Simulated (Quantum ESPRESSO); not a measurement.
# O K-edge XANES of AlBiO3 (R3c), part 3 of 4

What does one-electron theory with a core hole give for the O K edge of AlBiO3 (R3c)?

Quantum ESPRESSO 7.5; X-ray absorption near-edge structure, plane-wave PAW PBEsol, one-electron final states by a Lanczos continued fraction.

So far. Step 2 (Ground state of the crystal): The mesh shows a gap of 2.84 eV, so the hole is first treated in a charged cell, without the excited electron. Step 3 (Spectrum without a core hole, O atom 5): Main maxima below 24 eV (height): 3.0 eV (2.00), 7.4 eV (0.74), 10.5 eV (2.66), 15.4 eV (0.74) and 21.2 eV (0.76). A K edge sees empty p states on the absorber.

### Step 8. Spectrum with FCH, O atom 5

The Lanczos recursion gives the spectrum without computing empty bands; each polarisation needs a run of its own on the full k mesh. xe0 is set between filled and empty states, and states below it are cut. The file of filecore holds the core orbital, taken from the hole-free data set.

File xspectra.in:

```
&input_xspectra
   calculation='xanes_dipole', edge='K'
   prefix='x', outdir='tmp', xiabs=3, xe0=12.0368
   xonly_plot=.false., x_save_file='xanes.sav'
   xniter=3000, xcheck_conv=20, xerror=0.005
   xcoordcrys=.false., xepsilon(1)=1, xepsilon(2)=0, xepsilon(3)=0
/
&plot
   xnepoint=413, xemin=-10, xemax=45, terminator=.true., cut_occ_states=.true.
   xgamma=0.4
/
&pseudos
   filecore='../O.wfc'
/
&cut_occ
   cut_desmooth=0.1, cut_stepl=0.05, cut_stepu=0.05, cut_ierror=1e-5
/
6 6 6 0 0 0
```

xspectra_1.in, as its differences from xspectra.in of step 8:

```diff
@@ -5,3 +5,3 @@
    xniter=3000, xcheck_conv=20, xerror=0.005
-   xcoordcrys=.false., xepsilon(1)=1, xepsilon(2)=0, xepsilon(3)=0
+   xcoordcrys=.false., xepsilon(1)=0, xepsilon(2)=1, xepsilon(3)=0
 /
```

xspectra_2.in, as its differences from xspectra_1.in of step 8:

```diff
@@ -5,3 +5,3 @@
    xniter=3000, xcheck_conv=20, xerror=0.005
-   xcoordcrys=.false., xepsilon(1)=0, xepsilon(2)=1, xepsilon(3)=0
+   xcoordcrys=.false., xepsilon(1)=0, xepsilon(2)=0, xepsilon(3)=1
 /
```

Command:

```console
> OMP_NUM_THREADS=1 mpirun --oversubscribe --bind-to none -np 4 xspectra.x -nk 4 -in xspectra.in > xspectra.out
```

What it wrote:

```text
     [... banner and references ...]
Reading input_file

     calculation: xanes_dipole

     xepsilon  [cartesian coordinates]:   1.000000   0.000000   0.000000

     xonly_plot: FALSE
        => complete calculation: Lanczos + spectrum plot

     filecore (core-wavefunction file): ../O.wfc

     main plot parameters:
        cut_occ_states: TRUE
        gamma_mode:  constant
        -> using xgamma [eV]:  0.40
        xemin [eV]: -10.00
        xemax [eV]:  45.00
        xnepoint:  413
        xe0 [eV]:  12.036800 (energy zero read in input file)

     WARNING: variable ef_r is obsolete

                      Reading SCF save directory: x.save

     tmp/x.save/

     Exchange-correlation= PBESOL
                           (   1   4  10   8   0   0   0)

     G-vector sticks info

                           Getting the Fermi energy

     From SCF save directory:
        ehomo [eV]:   10.5743 (highest occupied level)
        elumo [eV]:   13.4992 (lowest occupied level)
        ef    [eV]:   10.5743

     -> ef (in eV) will be written in x_save_file

                           Energy zero of the spectrum

     -> ef will NOT be used as energy zero of the spectrum
       (because xe0 read in input file)

     G-vector sticks info

     bravais-lattice index     =            0
     lattice parameter (alat)  =      10.1581  a.u.
     unit-cell volume          =     753.9215 (a.u.)^3
     number of atoms/cell      =           10
     number of atomic types    =            4
     number of electrons       =        72.00
     number of Kohn-Sham states=           40
     kinetic-energy cutoff     =      50.0000  Ry
     charge density cutoff     =     510.0000  Ry
     Exchange-correlation= PBESOL
                           (   1   4  10   8   0   0   0)

     celldm(1)=  10.158143  celldm(2)=   0.000000  celldm(3)=   0.000000
     celldm(4)=   0.000000  celldm(5)=   0.000000  celldm(6)=   0.000000

     crystal axes: (cart. coord. in units of alat)
               a(1) = (  -1.000000   0.000000   0.000000 )
               a(2) = (   0.500000  -0.866025   0.000000 )
               a(3) = (   0.500000   0.288675   0.830525 )

     reciprocal axes: (cart. coord. in units 2 pi/alat)
               b(1) = ( -1.000000 -0.577350  0.802706 )
               b(2) = (  0.000000 -1.154701  0.401353 )
               b(3) = (  0.000000  0.000000  1.204058 )

     PseudoPot. #1 for Bi:     Pseudo is Projector augmented-wave + core cor, Zval = 15.0

     PseudoPot. #2 for Al:     Pseudo is Projector augmented-wave + core cor, Zval =  3.0

     ../pp/O.pbesol-n-kjpaw-1sch.UPF
     Pseudo is Projector augmented-wave + core cor, Zval =  7.0
     Shape of augmentation charge: PSQ
     Using radial grid of 1095 points,  4 beta functions with:
                l(1) =   0
                l(2) =   0
                l(3) =   1
                l(4) =   1
     Q(r) pseudized with 0 coefficients

     ../pp/O.pbesol-n-kjpaw.UPF
     Pseudo is Projector augmented-wave + core cor, Zval =  6.0
     Shape of augmentation charge: PSQ
     Using radial grid of 1095 points,  4 beta functions with:
                l(1) =   0
                l(2) =   0
                l(3) =   1
                l(4) =   1
     Q(r) pseudized with 0 coefficients

     atomic species   valence    mass     pseudopotential
     Bi               15.00     1.00000     Bi( 1.00)
     Al                3.00     1.00000     Al( 1.00)
     O0                7.00     1.00000     O ( 1.00)
     O                 6.00     1.00000     O ( 1.00)

     No symmetry found

   Cartesian axes

     site n.     atom                  positions (alat units)
         1        Bi     tau(   1) = (   0.5000000  -0.2886751   0.4152623  )
         2        Bi     tau(   2) = (   0.0000000   0.0000000   0.0000000  )
         3        Al     tau(   3) = (   0.0000000  -0.0000000   0.6921592  )
         4        Al     tau(   4) = (   0.0000000  -0.5773503   0.2768969  )
         5        O0     tau(   5) = (  -0.2436000   0.1725700   0.5196592  )
         6        O      tau(   6) = (   0.2712500   0.1246788   0.5196592  )
         7        O      tau(   7) = (  -0.0276500  -0.2972488   0.5196592  )
         8        O      tau(   8) = (  -0.2712500  -0.4526715   0.1043969  )
         9        O      tau(   9) = (  -0.4723500  -0.0085737   0.1043969  )
        10        O      tau(  10) = (   0.2436000  -0.4047803   0.1043969  )

     number of k points=   216

     Number of k-points >= 100: set verbosity='high' to print them.

     Dense  grid:   146671 G-vectors     FFT dimensions: (  75,  75,  75)

     Smooth grid:    36067 G-vectors     FFT dimensions: (  45,  45,  48)

     The potential is recalculated from file :
     tmp/x.save/charge-density

     Starting wfcs are   50 atomic wfcs
     Checking if some PAW data can be deallocated...

               Reading core wavefunction file for the absorbing atom

     ../O.wfc successfully read

                              Attributing the PAW radii
                     for the absorbing atom [units: Bohr radius]

        PAW proj 1: r_paw(l= 0)= 1.95  (1.5*r_cut)
        PAW proj 2: r_paw(l= 0)= 1.95  (1.5*r_cut)
        PAW proj 3: r_paw(l= 1)= 2.03  (1.5*r_cut)
        PAW proj 4: r_paw(l= 1)= 2.03  (1.5*r_cut)

        NB: The calculation will not necessary use all these r_paw values.
            - For a edge in the electric-dipole approximation,
              only the r_paw(l=1) values are used.
            - For a K edge in the electric-quadrupole approximation,
              only the r_paw(l=2) values are used.

            - For a L2 or L3 edge in the electric-quadrupole approximation,

              all projectors (s, p and d) are used.

                          Starting XANES calculation
                     in the electric dipole approximation

     Method of calculation based on the Lanczos recursion algorithm
        - STEP 1: Construction of a kpoint-dependent Lanczos basis,
          in which the Hamiltonian is tridiagonal (each 'iter'
          corresponds to the calculation of one more Lanczos vector)
        - STEP 2: Calculation of the cross-section as a continued fraction
          averaged over the k-points.

     ... Begin STEP 1 ...

        Radial transition matrix element(s) used in the calculation of the
        initial vector of the Lanczos basis (|tilde{phi}_abs> normalized)
        | For PAW proj. (l=1) #1: radial matrix element =   0.159558625
        | For PAW proj. (l=1) #2: radial matrix element =   0.204266769

NB: the    54 k-point are not all listed below because npool=  4
        |-------------------------------------------------------------
        ! k-point #     1:  ( 0.0000,  0.0000,  0.0000),  0.0093,   1
        |-------------------------------------------------------------
 okvan= T
        |   Norm of the initial Lanczos vector: 0.11040539E+00
        |   Estimated error at iter     20:   1.00547694
        |   Estimated error at iter     40:   0.48532540
        |   Estimated error at iter     60:   0.44164330
        |   Estimated error at iter     80:   0.15286063
        |   Estimated error at iter    100:   0.21387245
[...]
!   => CONVERGED at iter    340 with error=  0.00488344
        |-------------------------------------------------------------
        ! k-point #     2:  ( 0.0000,  0.0000,  0.2007),  0.0093,   1
        |-------------------------------------------------------------
 okvan= T
        |   Norm of the initial Lanczos vector: 0.11039097E+00
[...]
!   => CONVERGED at iter    380 with error=  0.00470736
        |-------------------------------------------------------------
     [... 51 further k-points ...]
        ! k-point #    54:  (-0.1667, -0.4811,  1.2710),  0.0093,   1
        |-------------------------------------------------------------
 okvan= T
        |   Norm of the initial Lanczos vector: 0.11038073E+00
[...]
|   Estimated error at iter    400:   0.00952289
        |   Estimated error at iter    420:   0.00646808
        |   Estimated error at iter    440:   0.00521869
        !   => CONVERGED at iter    460 with error=  0.00224696

     Results of STEP 1 successfully written in x_save_file
     x_save_file name:
     ->  xanes.sav
     x_save_file version:  2

     ... End STEP 1 ...

     ... Begin STEP 2 ...

     The spectrum is calculated using the following parameters:
        xe0 [eV]:   12.0368
        the occupied states are elimintate from the spectrum
        xemin [eV]: -10.00
        xemax [eV]:  45.00
        xnepoint:  413
        constant broadening parameter [eV]:    0.400
        Core level energy [eV]:  -543.1
         (from electron binding energy of neutral atoms in X-ray data booklet)

     Cross-section successfully written in xanes.dat

     ... End STEP 2 ...

                                END JOB XSpectra
```

It took 2.8 min on 4 MPI ranks of Intel Xeon 6975P-C (Granite Rapids), shared host; peak memory 0.23 GiB.

The O K spectrum, O atom 5, full core hole (charged cell) (energy from the lowest empty level; intensity scaled to a mean of 1 over the first 20 eV; the points at xe0, where the cut of filled states can leave a spike, are interpolated; polarised curves are means over the symmetry-equivalent atoms):

```
E (eV)  isotropic  ε ⊥ c  ε ∥ c
  -2.0       0.06   0.06   0.06
  -0.5       0.16   0.15   0.19
   1.0       1.08   1.02   1.21
   2.5       1.14   1.09   1.25
   4.0       0.46   0.44   0.51
   5.5       0.87   0.81   1.00
   7.0       1.28   1.28   1.30
   8.5       1.84   1.77   1.97
  10.0       2.04   2.11   1.89
  11.5       1.19   1.23   1.12
  13.0       0.87   0.90   0.80
  14.5       0.49   0.51   0.43
  16.0       0.55   0.56   0.51
  17.5       0.63   0.68   0.54
  19.0       0.69   0.72   0.62
  20.5       0.76   0.76   0.75
  22.0       0.62   0.64   0.58
  23.5       0.74   0.78   0.66
  25.0       0.68   0.65   0.75
  26.5       0.55   0.47   0.71
  28.0       0.68   0.65   0.74
  29.5       0.81   0.76   0.91
  31.0       0.61   0.59   0.65
```

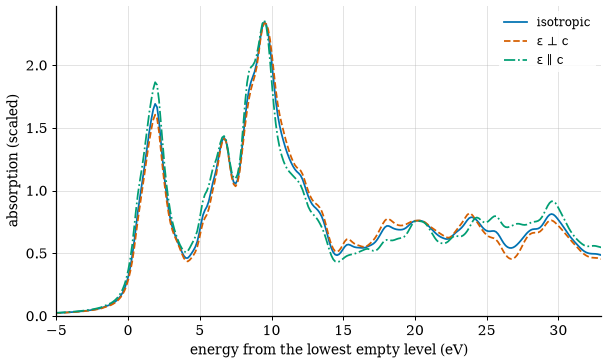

The O K edge, O atom 5, full core hole (charged cell): main maxima at 1.9, 6.7 and 9.5 eV.

Main maxima below 24 eV (height): 1.9 eV (1.69), 6.7 eV (1.42), 9.5 eV (2.34), 20.2 eV (0.76) and 23.9 eV (0.79). 

The hole costs E(hole) − E(ground) = 523.49 eV, and the lowest empty level of the hole cell lies at 13.50 eV, which puts the zero at 536.99 eV. One term is added: -8.91 eV, since the hole is spin-paired here and a spin-polarised one costs that much less in the free atom (computed apart). The photon energy is then 528.08 eV. The functional and the charged cell's background leave an error in such absolute values: in the free atom PBEsol prices this hole 2.1 eV below PBE (computed apart), and PBE is itself good to a few eV.

### Step 9. Another broadening

The final state's lifetime shortens with energy, so measured features broaden above the edge; the saved Lanczos coefficients are redrawn with a width that grows.

File xspectra_plot.in:

```
&input_xspectra
   calculation='xanes_dipole', edge='K'
   prefix='x', outdir='tmp', xiabs=3, xe0=12.0368
   xonly_plot=.true., x_save_file='xanes.sav'
   xniter=3000, xcheck_conv=20, xerror=0.005
   xcoordcrys=.false., xepsilon(1)=1, xepsilon(2)=0, xepsilon(3)=0
/
&plot
   xnepoint=413, xemin=-10, xemax=45, terminator=.true., cut_occ_states=.true.
   gamma_mode='variable', gamma_energy(1)=4, gamma_energy(2)=25, gamma_value(1)=0.3, gamma_value(2)=2.5
/
&pseudos
   filecore='../O.wfc'
/
&cut_occ
   cut_desmooth=0.1, cut_stepl=0.05, cut_stepu=0.05, cut_ierror=1e-5
/
6 6 6 0 0 0
```

Command:

```console
> OMP_NUM_THREADS=1 xspectra.x -in xspectra_plot.in > xspectra_plot.out
```

What it wrote:

```text
     [... banner and references ...]
Reading input_file
     -------------------------------------------------------------------------

     calculation: xanes_dipole

     xonly_plot: TRUE
        => only the spectrum plot

     main plot parameters:
        cut_occ_states: TRUE
        gamma_mode:  variable
        -> first, constant up to point ( 4.00, 0.30) [eV]
        -> then, linear up to point (25.00, 2.50) [eV]
        -> finally, constant up to xemax
        xemin [eV]: -10.00
        xemax [eV]:  45.00
        xnepoint:  413
[...]
xemin [eV]: -10.00
        xemax [eV]:  45.00
        xnepoint:  413
        energy-dependent broadening parameter:
         -> first, constant up to point ( 4.00, 0.30) [eV]
         -> then, linear up to point (25.00, 2.50) [eV]
         -> finally, constant up to xemax
        Core level energy [eV]:  -543.1
         (from electron binding energy of neutral atoms in X-ray data booklet)

     Cross-section successfully written in xanes.dat

     -------------------------------------------------------------------------
                                END JOB XSpectra
     -------------------------------------------------------------------------
[key lines of the parts left out:]
Fermi level [eV]:  10.5743
```

Elapsed: 7.8 s, on 1 MPI rank; peak memory 0.05 GiB.

With a Lorentzian half width 0.3 eV up to 4 eV, rising linearly to 2.5 eV at 25 eV (counted from xe0, 1.5 eV below the zero used here), the maxima are 1.9 eV (1.91), 6.7 eV (1.26), 9.4 eV (1.79) and 19.8 eV (0.69).

### Step 10. Another broadening

The saved Lanczos coefficients are redrawn with another constant width, to see how the features depend on it.

Changes to xspectra_plot.in since step 9:

```diff
@@ -9,3 +9,3 @@
    xnepoint=413, xemin=-10, xemax=45, terminator=.true., cut_occ_states=.true.
-   gamma_mode='variable', gamma_energy(1)=4, gamma_energy(2)=25, gamma_value(1)=0.3, gamma_value(2)=2.5
+   xgamma=0.15
 /
```

What it wrote:

```text
     [... banner and references ...]
Reading input_file
     -------------------------------------------------------------------------

     calculation: xanes_dipole

     xonly_plot: TRUE
        => only the spectrum plot

     main plot parameters:
        cut_occ_states: TRUE
        gamma_mode:  constant
        -> using xgamma [eV]:  0.15
        xemin [eV]: -10.00
        xemax [eV]:  45.00
        xnepoint:  413
        xe0 [eV]:  12.036800 (energy zero read in input file)

     WARNING: variable ef_r is obsolete

[...]
Using the following parameters:
        xe0 [eV]:   12.0368
        the occupied states are elimintate from the spectrum
        xemin [eV]: -10.00
        xemax [eV]:  45.00
        xnepoint:  413
        constant broadening parameter [eV]:    0.150
        Core level energy [eV]:  -543.1
         (from electron binding energy of neutral atoms in X-ray data booklet)

     Cross-section successfully written in xanes.dat

     -------------------------------------------------------------------------
                                END JOB XSpectra
     -------------------------------------------------------------------------
[key lines of the parts left out:]
Fermi level [eV]:  10.5743
```

Elapsed: 7.6 s, on 1 MPI rank; peak memory 0.05 GiB.

With a Lorentzian half width 0.15 eV, the maxima are 2.0 eV (2.31), 5.9 eV (1.22), 6.6 eV (1.69), 6.8 eV (1.81), 8.6 eV (2.03) and 9.4 eV (2.79).

### Step 11. Spectrum with FCH, other settings, O atom 5

Another set-up is tried: k mesh from sound to 1×1×1.

Changes to xspectra.in since step 8:

```diff
@@ -17,2 +17,2 @@
 /
-6 6 6 0 0 0
+1 1 1 0 0 0
```

Command:

```console
> OMP_NUM_THREADS=1 mpirun --oversubscribe --bind-to none -np 4 xspectra.x -in xspectra.in > xspectra.out
```

What it wrote:

```text
     [... banner and references ...]
Reading input_file

     calculation: xanes_dipole

     xepsilon  [cartesian coordinates]:   1.000000   0.000000   0.000000

     xonly_plot: FALSE
        => complete calculation: Lanczos + spectrum plot

     filecore (core-wavefunction file): ../O.wfc

     main plot parameters:
        cut_occ_states: TRUE
        gamma_mode:  constant
        -> using xgamma [eV]:  0.40
        xemin [eV]: -10.00
        xemax [eV]:  45.00
        xnepoint:  413
        xe0 [eV]:  12.036800 (energy zero read in input file)

[...]
Results of STEP 1 successfully written in x_save_file
     x_save_file name:
     ->  xanes.sav
     x_save_file version:  2

     ... End STEP 1 ...

     ... Begin STEP 2 ...

     The spectrum is calculated using the following parameters:
        xe0 [eV]:   12.0368
        the occupied states are elimintate from the spectrum
        xemin [eV]: -10.00
        xemax [eV]:  45.00
        xnepoint:  413
        constant broadening parameter [eV]:    0.400
        Core level energy [eV]:  -543.1
         (from electron binding energy of neutral atoms in X-ray data booklet)

     Cross-section successfully written in xanes.dat

     ... End STEP 2 ...

                                END JOB XSpectra
```

Wall time 8.6 s (4 MPI ranks); peak memory 0.19 GiB; 31 s of CPU time.

The run finished. A setting was moved off its sound value on purpose, so it serves as a test and not as the result.

The fault put into the input: the spectrum is summed over the zone centre alone.

Against the first run the r.m.s. difference is 66 %. The highest intensity below 16 eV goes from 9.5 eV (2.34) to 9.6 eV (3.47).

```
E (eV)  first run  this run
  -2.0       0.06      0.04
  -0.5       0.16      0.08
   1.0       1.08      0.23
   2.5       1.14      2.94
   4.0       0.46      0.86
   5.5       0.87      0.32
   7.0       1.28      0.48
   8.5       1.84      1.13
  10.0       2.04      2.22
  11.5       1.19      0.35
  13.0       0.87      1.23
  14.5       0.49      0.96
  16.0       0.55      0.53
  17.5       0.63      0.68
  19.0       0.69      0.90
  20.5       0.76      1.28
  22.0       0.62      0.48
  23.5       0.74      0.52
  25.0       0.68      1.76
  26.5       0.55      0.96
  28.0       0.68      0.34
  29.5       0.81      0.22
  31.0       0.61      0.21
```

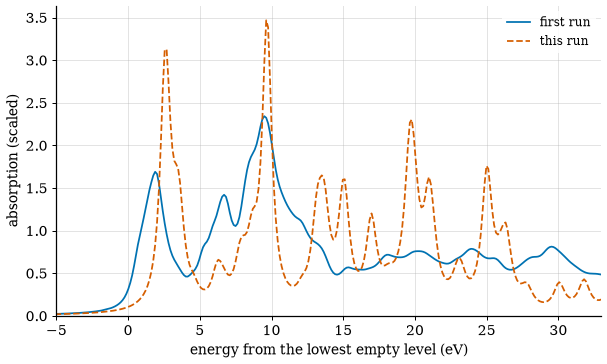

This run beside the first core-hole run.

[end of part 3 of 4]

[Banner, clock and machine lines of the logs are left out without a mark of their own.]

[Logs are printed without paths, hosts, clocks, repeated set-up lines and the standing remarks that a program may print on its own settings, such as how far it seeks lower states.]

[Hosts, paths, dates, database ids (printed as entryN), source tags and the programs' standing remarks are cut or masked in the printed files.]

[Lists of maxima count a maximum above −3 eV only where it reaches 4 % of the highest in the window and stands out from its surroundings by 2 % of it (1.5 % where it reaches 55 %); shoulders and weaker maxima are passed over, and of the rest the first, up to two pre-edge ones and the few strongest are named.]
